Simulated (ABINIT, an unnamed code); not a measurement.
## LuAs: heat capacity C_V against temperature, fitted and tested on a withheld row

System: LuAs, 1 Lu and 1 As in the cell, space group Fm-3m. Cell as run: a = 3.965, b = 3.965, c = 3.965 Å, angles 60.0, 60.0, 60.0°, 2 atoms.

Method: DFT PBEsol, scalar-relativistic, plane waves, PseudoDojo norm-conserving pseudopotentials (ABINIT 10.8.3). Settings shared by all rows: cutoff 46 Ha, 8×8×8 k-mesh, nonlocal form Legendre, Gaussian occupations, smearing width 0.01 Ha, 2×2×2 q-mesh, DOS mesh 14×14×14. The base run prints -0.51 GPa, mostly the error of a finite basis; the relaxation, with a smoothed and higher cutoff, had brought the cell to rest. These are harmonic frequencies at zero temperature: anharmonic shifts and linewidths and thermal expansion are left out. Spin-orbit coupling is left out, which can matter for the heavy elements here. Electron-phonon sums were run after this but are left out, since no second program bore their λ out within 30 %; a λ that a log prints is not taken as a result. The cutoff lies under the value recommended for these files.

Harmonic thermodynamic functions per atom, summed over the density of states scaled to three modes an atom; melting is ignored.

Results; the value marked ? is withheld:

| temperature (K) | heat capacity C_V (J/mol-atom/K) |
| --- | --- |
| 0 | 0.00 |
| 50 | 9.07 |
| 100 | 18.03 |
| 200 | 22.85 |
| 300 | 23.98 |
| 400 | 24.39 |
| 500 | 24.59 |
| 600 | 24.70 |
| 700 | 24.76 |
| 800 | 24.80 |
| 900 | 24.83 |
| 1000 | ? |

**Question.** What heat capacity C_V should the row at temperature = 1000 K hold? Fit a suitable law to the other rows.

**Law.** At high temperature the harmonic heat capacity approaches 3R as C_V = 3R (1 − Θ²/20T² + b/T⁴), a parabola in 1/T², with Θ the second-moment Debye temperature. Only rows above 0.85 × 3R are used. In symbols, C_V = c0 + c1 w + c2 w², w = 10⁴/T², with heat capacity C_V in J/mol-atom/K.

**Fit.** Least squares on 8 rows gives c0 = 24.9405, c1 = -8.8817 and c2 = 2.0795.

| temperature (K) | w | computed | fit | computed − fit |
| --- | --- | --- | --- | --- |
| 200 | 0.25 | 22.85 | 22.850 | 0.000 |
| 300 | 0.11111 | 23.98 | 23.979 | 0.001 |
| 400 | 0.0625 | 24.39 | 24.394 | -0.004 |
| 500 | 0.04 | 24.59 | 24.589 | 0.001 |
| 600 | 0.027778 | 24.70 | 24.695 | 0.005 |
| 700 | 0.020408 | 24.76 | 24.760 | 0.000 |
| 800 | 0.015625 | 24.80 | 24.802 | -0.002 |
| 900 | 0.012346 | 24.83 | 24.831 | -0.001 |

The intercept, 24.94, stands against 3R = 24.94 J/(mol K). From the linear term, Θ = √(−20 × 10⁴ c1 / c0) = 267 K.

**Prediction.** At temperature = 1000 K, w = 0.01, so the law predicts 24.852 J/mol-atom/K. The computed value is 24.85 J/mol-atom/K, within one unit of its last digit of the prediction. The row lies beyond the fitted rows, so this is an extrapolation. The miss is of the size of the rounding of the printed values.

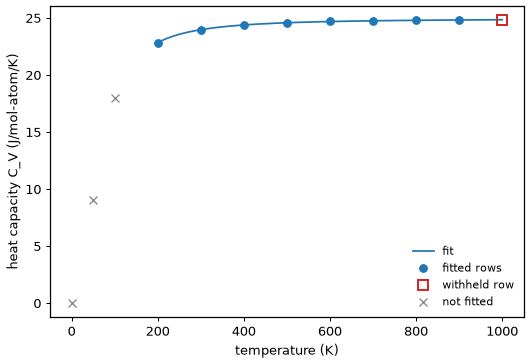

The rows, the fitted law and the withheld row.

Wall times in the study that this comes from, which may hold more runs than are used here (ABINIT, PBEsol, LuAs, 2 atoms, k-mesh 8×8×8, cutoff 46 Ha), on shared hosts:

| run | q-mesh | hardware | wall time |
| --- | --- | --- | --- |
| single point | – | 16 MPI ranks of Arm Neoverse V2 | 22 s |
| phonons by linear response | 2×2×2 | 16 MPI ranks of Arm Neoverse V2 | 15 min |
| phonon density of states | 2×2×2 | 1 thread of Arm Neoverse V2 | 0.64 s |

Each time is that of one step. Some steps read the files of earlier runs, which need not all be listed here.

[Hosts, paths, dates, database ids (printed as entryN), source tags and the programs' standing remarks are cut or masked in the printed files.]
